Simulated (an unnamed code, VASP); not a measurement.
**Cross-check of KBr between VASP and the unnamed code**

Wanted: the spread between two codes on one cell, functional and k mesh.

Program: the unnamed code. Level of theory: plane waves, with VASP 6.6.1 beside it; single point at PBEsol. Results are calculated unless marked as measured.

**1. The starting structure**

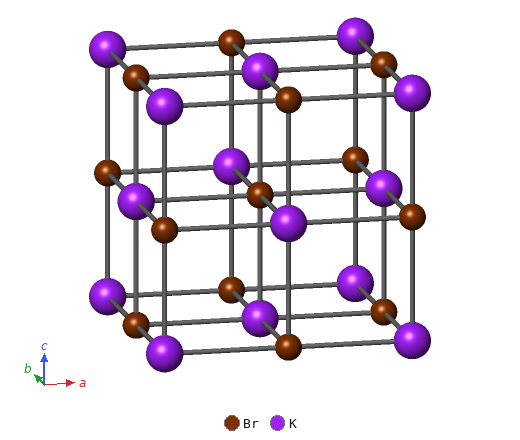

The starting structure, seen slightly off an axis (bromine brown, potassium purple). This picture shows the conventional cell, with its axes. Some periodic images of atoms are drawn too.

**2. The unnamed code: single point, PBEsol**

The unnamed code runs on its default PAW (the set named soft_2) files.

With cell and atoms fixed, the geometry can't cause a difference; cores, projectors, grids and the points listed under the comparison can.

Contents of input.yaml:

```yaml
crystal:
  lattice:
    - [0.0, 3.3, 3.3]
    - [3.3, 0.0, 3.3]
    - [3.3, 3.3, 0.0]
  atoms:
    - { symbol: Br, position: [0.5, 0.5, 0.5] }
    - { symbol: K, position: [0.0, 0.0, 0.0] }
hamiltonian:
  xc: pbesol
  pseudopotentials: { kind: paw }
kpoints:
  mp_grid: { grid: [6, 6, 6] }
scf:
  occupations: { method: gaussian, width: 0.05 }
  n_extra_bands: 4
output:
  forces: true
  stress: true
  eigenvalues: true
```

Run with:

```bash
$ dft run input.yaml --threads 2 --pin off --max-ram 4608MiB --backend cpu --events-out ev --progress --plain --runs-dir out
```

Numbers of over 12 decimals in the logs are rounded to 6 here.

The program printed:

```text
scf.n_extra_bands = 4 over 8 filled bands (N_el = 16.0): the run solves 12 bands
Engine: dft, x86_64-unknown-linux-gnu
Pseudopotentials: kind: paw
Pseudopotential: Br, paw, valence charge 7, recommended cutoff 420 eV (normal), Br.paw
Pseudopotential: K, paw, valence charge 9, recommended cutoff 420 eV (normal), K.paw
Functional definition: PBEsol
  exchange = pbesol_x
  correlation = pbesol_c
Crystal: 2 atoms, lattice volume = 71.874 Å³
Basis set: ecut = 420 eV, 1411 PW (Γ), exchange–correlation on 64×64×64 points (8 copies of the dense FFT grid, shifted against one another)
Bands: 12, of which v1, the nominal top of the filled ones, is band 8 counted from 1 (7 counted from 0)
Symmetry: 48 space group operations
Space group: Fm-3m (ITA 225), of the structure as read, at distance tolerance 4.2e-5 Å
k-points: 16 of 216
Non-local potential: Br, projectors of the file, l = 0: 2, l = 1: 2, l = 2: 2
Non-local potential: K, projectors of the file, l = 0: 3, l = 1: 2, l = 2: 2
PAW form: soft (Blöchl's): semilocal exchange-correlation on the pseudo side does not see the compensation charge
PAW frozen core: Br, regenerated for the run's functional, and the local potential with it (the file was generated under x = pbe(κ = 0.804, μ = 0.219515), c = pbe(β = 0.066725))
PAW frozen core: K, regenerated for the run's functional, and the local potential with it (the file was generated under x = pbe(κ = 0.804, μ = 0.219515), c = pbe(β = 0.066725))
PAW one-centre angular grid: Br, 110 points (default); XC on 64 Gauss nodes
PAW one-centre angular grid: K, 110 points (default); XC on 64 Gauss nodes
Initial density: superposition of atomic densities (neutral atoms: chi_scale 0, normalization atom), corrected by the library's trained network
Initial wavefunctions: pseudopotential atomic-orbital guess
Functional: x = pbesol(κ = 0.804, μ = 0.123457), c = pbesol(β = 0.046)
SCF iter   1: F=—  HF=-4255.983577 eV  |F-HF|=—  |Δ(HF+E_count)|=         —  Δρ=1.96e-3  dr2=2.79e-3  ethr=1.77e-3  ⟨swp⟩=6.4  Hψ=1281  notcnv=0
preconditioner: auto → none  [insulator: Δε(μ)=4.259 eV  Ē_g=14.623 eV  σ=0.050 eV  W_gap=1.00  n_scr=14 (ndim 8)  ℏωp=16.4 eV  f_vac=0.056  D(μ)=0.00/eV (n_scr^D=0)  ε∞_Penn≈2.3]
SCF iter   2: F=—  HF=-4255.982520 eV  |F-HF|=—  |Δ(HF+E_count)|=   1.06e-3  Δρ=7.67e-4  dr2=2.56e-4  ethr=1.74e-5  ⟨swp⟩=2.4  Hψ=469  notcnv=0
SCF iter   3: F=—  HF=-4255.982514 eV  |F-HF|=—  |Δ(HF+E_count)|=   5.59e-6  Δρ=2.07e-4  dr2=1.30e-5  ethr=1.60e-6  ⟨swp⟩=2.0  Hψ=295  notcnv=0
SCF iter   4: F=—  HF=-4255.982519 eV  |F-HF|=—  |Δ(HF+E_count)|=   4.47e-6  Δρ=5.17e-5  dr2=3.50e-6  ethr=8.12e-8  ⟨swp⟩=2.0  Hψ=304  notcnv=0
iter 5 did not close the SCF: its close was put off for the readings that it lacked (scf_convergence_deferred on its scf_iter line)
SCF iter   5: F=-4255.982518 eV  HF=-4255.982518 eV  |F-HF|=1.91e-8  |Δ(HF+E_count)|=   1.20e-6  Δρ=7.60e-6  dr2=5.69e-8  ethr=2.18e-8  ⟨swp⟩=2.0  Hψ=244  notcnv=0
SCF iter   6: F=-4255.982518 eV  HF=-4255.982518 eV  |F-HF|=5.21e-9  |Δ(HF+E_count)|=   6.88e-9  Δρ=2.53e-6  dr2=6.63e-9  ethr=3.55e-10  ⟨swp⟩=3.2  Hψ=778  notcnv=0
SCF 1 converged in 6 iterations: F = -4255.982518 eV  dr2 = 6.63e-9
  greatest PAW one-centre occupation: 0.987 electrons in one spin orbital (limit 2), on the K atom at site 1 (counted from 0), in its partial waves of l = 0
SCF converged after 6 iterations
Free energy (F): -4255.982518 eV
Harris-Foulkes:  -4255.982518 eV  (|F-HF|=5.21e-9)
Internal energy: -4255.982518 eV  (E = F + TS)
E sigma→0 (E₀):  -4255.982518 eV
Fermi energy:    3.121069 eV
--- Per-component energies (eV) ---
  E_band       = -134.121247
  E_kinetic    = 387.822863
  E_local      = -838.936189  (includes V_loc(G=0)·N_el)
  E_nonlocal   = 84.006920
  E_hartree    = 271.119686
  E_xc         = -395.678103
  E_vxc        = -268.336944  (∫ρ·V_xc dr)
  E_paw        = -2964.532001  (= ΣΔE_a)
  E_vpaw       = -40.916799  (= ΣTr[D̂ρ^β])
  E_aug_tail   = -0.000004  (compensation charges beyond the density's cutoff)
  E_ewald      = -799.985846
  E_core_change = 0.200155  (= ΣΔE_core)
  E_smearing   = -0.000000  (= −TS)
  E_closure    = 0.000000  (closes the sum)
  Σ components = -4255.982518   (vs F -4255.982518, Δ=0.00e0)
--- Forces (eV/Å), atoms counted from 1 ---
  atom   1  Br     0.00000000    -0.00000000    -0.00000000
  atom   2  K     -0.00000000    -0.00000000    -0.00000000
  max |Σ_I F_I| component: 4.34e-30 eV/Å
--- Stress (GPa, compression-positive) ---
       -0.328839       0.000000       0.000000
        0.000000      -0.328839      -0.000000
       -0.000000      -0.000000      -0.328839
  P = ⅓ Tr σ = -0.3288 GPa (-3.288 kbar)
--- Band table (eV; the first three rows and the last of 16) ---
  k-point 0: bands = [... 4 lower, -10.1744, 0.9799, 0.9799, 0.9799, 5.2616, 8.5126, 8.5126, 8.5126]
  k-point 1: bands = [... 4 lower, -10.1117, 0.6026, 0.8893, 0.8893, 5.9263, 8.3534, 8.8381, 8.8381]
  k-point 2: bands = [... 4 lower, -9.9967, 0.0175, 0.7194, 0.7194, 7.0343, 8.5921, 9.7062, 9.7062]
  k-point 15: bands = [... 4 lower, -10.1165, 0.2566, 0.4934, 0.5218, 7.4644, 8.8081, 9.1566, 10.1416]
```

Run time: 1.8 s. Hardware: 2 threads of AMD EPYC 7B13 (Zen 3), shared host; peak memory 0.36 GiB.

The run ends at a pressure of -0.33 GPa.

**3. VASP: single point, PBEsol**

The same cell, functional, mesh and smearing now go to VASP, with its own data sets and cutoff.

Lines of VASP's logs that name or quote its potential files are left out.

Contents of INCAR:

```
SYSTEM = KBr
PREC = Accurate
ENCUT = 400
EDIFF = 1E-05
NELM = 100
ISMEAR = 0
SIGMA = 0.05
LREAL = .FALSE.
ALGO = Normal
GGA = PS
NBANDS = 14
LORBIT = 11
LWAVE = .FALSE.
LCHARG = .FALSE.
KPAR = 4
```

Contents of POSCAR:

```
KBr
1.0
    0.0000000000      3.3000000000      3.3000000000
    3.3000000000      0.0000000000      3.3000000000
    3.3000000000      3.3000000000      0.0000000000
Br K
1 1
Direct
    0.5000000000      0.5000000000      0.5000000000
    0.0000000000      0.0000000000      0.0000000000
```

Contents of KPOINTS:

```
Automatic mesh
0
Gamma
6 6 6
0 0 0
```

PAW data sets: Br and K_sv (PBE family, release 64).

Run with:

```bash
$ mpirun -np 4 vasp_std
```

The program printed:

```text
[banner, memory and clock lines left out]
running    4 mpi-ranks, on    1 nodes
 distrk:  each k-point on    1 cores,    4 groups
 distr:  one band on    1 cores,    1 groups

 POSCAR found type information on POSCAR BrK
 POSCAR found :  2 types and       2 ions
|                                                                             |
|               ----> ADVICE to this user running VASP <----                  |
|                                                                             |
|     You enforced a specific xc type in the INCAR file but a different       |
|     [... a line on the potential file left out ...]
|     I HOPE YOU KNOW WHAT YOU ARE DOING!                                     |
|                                                                             |

 LDA part: xc-table for (Slater+PW92), standard interpolation
 POSCAR, INCAR and KPOINTS ok, starting setup
 FFT: planning ... GRIDC
 FFT: planning ... GRID_SOFT
 FFT: planning ... GRID
 WAVECAR not read
 entering main loop
       N       E                     dE             d eps       ncg     rms          rms(c)
DAV:   1     0.861184742354E+02    0.86118E+02   -0.59920E+03   448   0.818E+02
DAV:   2    -0.103027623693E+01   -0.87149E+02   -0.82590E+02   578   0.215E+02
DAV:   3    -0.641920015101E+01   -0.53889E+01   -0.53653E+01   600   0.490E+01
DAV:   4    -0.662236736914E+01   -0.20317E+00   -0.20311E+00   682   0.867E+00
DAV:   5    -0.662418170659E+01   -0.18143E-02   -0.18143E-02   588   0.882E-01    0.306E+00
DAV:   6    -0.646318115541E+01    0.16100E+00   -0.22397E-01   538   0.240E+00    0.228E+00
DAV:   7    -0.645025659880E+01    0.12925E-01   -0.99562E-02   580   0.173E+00    0.110E+00
DAV:   8    -0.645758404072E+01   -0.73274E-02   -0.11554E-02   546   0.798E-01    0.146E-01
DAV:   9    -0.645795608740E+01   -0.37205E-03   -0.49349E-04   608   0.124E-01    0.819E-02
DAV:  10    -0.645836016964E+01   -0.40408E-03   -0.48400E-04   454   0.128E-01    0.278E-02
DAV:  11    -0.645836189276E+01   -0.17231E-05   -0.11147E-05   546   0.181E-02
   1 F= -.64583619E+01 E0= -.64583619E+01  d E =-.223752E-22
```

Hardware: 4 MPI ranks of AMD EPYC 7R43 (Zen 3), shared host.

Parts of OUTCAR (step 3):

```text
ion  position               nearest neighbor table
   1  0.500  0.500  0.500-   2 3.30   2 3.30   2 3.30   2 3.30   2 3.30   2 3.30
   2  0.000  0.000  0.000-   1 3.30   1 3.30   1 3.30   1 3.30   1 3.30   1 3.30

  LATTYP: Found a face centered cubic cell.
 ALAT       =     6.6000000000

 Subroutine GETGRP returns: Found 48 space group operations
 (whereof 48 operations were pure point group operations)

The static configuration has the point symmetry O_h .

 Found     16 irreducible k-points:

   k-points           NKPTS =     16   k-points in BZ     NKDIM =     16   number of bands    NBANDS=     14

   dimension x,y,z NGX =    30 NGY =   30 NGZ =   30
   dimension x,y,z NGXF=    60 NGYF=   60 NGZF=   60

   ENCUT  =  400.0 eV  29.40 Ry    5.42 a.u.   7.61  7.61  7.61*2*pi/ulx,y,z

   NELECT =      16.0000    total number of electrons

 k-points in reciprocal lattice and weights: Automatic mesh
   0.00000000  0.00000000  0.00000000       0.005
   0.16666667  0.00000000  0.00000000       0.037
   0.33333333  0.00000000  0.00000000       0.037
   0.50000000  0.00000000  0.00000000       0.019
   0.16666667  0.16666667  0.00000000       0.028
   0.33333333  0.16666667  0.00000000       0.111
   0.50000000  0.16666667  0.00000000       0.111
  -0.33333333  0.16666667  0.00000000       0.111
  -0.16666667  0.16666667  0.00000000       0.056
[...]
-0.33333333  0.33333333  0.16666667       0.111
  -0.33333333  0.50000000  0.16666667       0.056

 average (electrostatic) potential at core
       1 -64.8460       2 -36.6351

 E-fermi :  -1.4933

 k-point     1 :       0.0000    0.0000    0.0000
  band No.  band energies     occupation
    ...
      4     -12.9806      2.00000
      5     -12.9806      2.00000
      6      -1.8261      2.00000
      7      -1.8261      2.00000
      8      -1.8261      2.00000
      9       2.4500      0.00000
     10       5.7018      0.00000
     11       5.7018      0.00000
     12       5.7018      0.00000
     13       6.5408      0.00000
    ...

 k-point     2 :       0.1667    0.0000    0.0000
  band No.  band energies     occupation
    ...
      4     -12.9820      2.00000
      5     -12.9176      2.00000
      6      -2.2046      2.00000
      7      -1.9168      2.00000
      8      -1.9168      2.00000
      9       3.1153      0.00000
     10       5.5427      0.00000
     11       6.0290      0.00000
     12       6.0290      0.00000
     13       6.9007      0.00000
    ...

 k-point     3 :       0.3333    0.0000    0.0000
  band No.  band energies     occupation
    ...
      4     -12.9849      2.00000
      5     -12.8022      2.00000
      6      -2.7907      2.00000
      7      -2.0867      2.00000
      8      -2.0867      2.00000
      9       4.2242      0.00000
     10       5.7826      0.00000
     11       6.9038      0.00000
     12       6.9038      0.00000
     13       7.8043      0.00000
    ...

  Total       -0.1458585     -0.1458585     -0.1458585      0.0000000     -0.0000000      0.0000000
  in kB       -3.2514013     -3.2514013     -3.2514013      0.0000000     -0.0000000      0.0000000
  external PRESSURE =      -3.2514013 kB  Pullay stress =       0.0000000 kB

  energy-cutoff  :      400.00
  volume of cell :       71.87
      direct lattice vectors                 reciprocal lattice vectors
     0.000000000  3.300000000  3.300000000    -0.151515152  0.151515152  0.151515152
     3.300000000  0.000000000  3.300000000     0.151515152 -0.151515152  0.151515152
     3.300000000  3.300000000  0.000000000     0.151515152  0.151515152 -0.151515152

 POSITION                                       TOTAL-FORCE (eV/Angst)
 -----------------------------------------------------------------------------------
      3.30000      3.30000      3.30000        -0.000000     -0.000000     -0.000000
      0.00000      0.00000      0.00000         0.000000      0.000000      0.000000
 -----------------------------------------------------------------------------------
    total drift:                               -0.000000      0.000000      0.000000

  FREE ENERGIE OF THE ION-ELECTRON SYSTEM (eV)
  ---------------------------------------------------
  free  energy   TOTEN  =        -6.4583618928 eV

  energy  without entropy=       -6.4583618928  energy(sigma->0) =       -6.45836189

 total charge
# of ion       s       p       d       tot
------------------------------------------
    1        1.592   3.282   0.001   4.874
    2        1.956   5.566   0.025   7.546
--------------------------------------------------
tot          3.548   8.847   0.026  12.421

[... 3 further parts left out ...]
```

The run ends at a pressure of -0.33 GPa.

**4. Side by side**

Known differences besides the PAW data sets themselves: the cutoff is 420 eV in the unnamed code and 400 eV in VASP; the unnamed code makes its cores anew for this functional, VASP keeps those of its PBE data sets; VASP leaves aspherical gradient terms in its spheres out (LASPH is not set), the unnamed code keeps them. Total energies have different zeros and are not compared.

Both answers:

| quantity | unnamed code | VASP | difference |
| --- | --- | --- | --- |
| pressure (GPa) | -0.33 | -0.33 | 0.00 |
| gap on the k mesh (eV) | 4.282 | 4.276 | +0.006 |

The unnamed code's pressure holds a Pulay correction of 0.01 GPa; VASP's holds none.

**5. Results**

* difference in gap on the k mesh (single point, PBEsol): 0.0055 eV

**Reading.** The difference in gap on the k mesh is 0.0055 eV (single point, PBEsol), within the 0.08 eV picked in this series as the mark of a large difference. How closely two codes agree says nothing of how well the functional describes the real material.

[Lines on the potential files, build, host, timing and source positions are cut from VASP's logs without a mark.]

[Logs are printed without paths, hosts, clocks, repeated set-up lines and the standing remarks that a program may print on its own settings, such as how far it seeks lower states.]

[Hosts, paths, dates, database ids (printed as entryN), source tags and the programs' standing remarks are cut or masked in the printed files.]
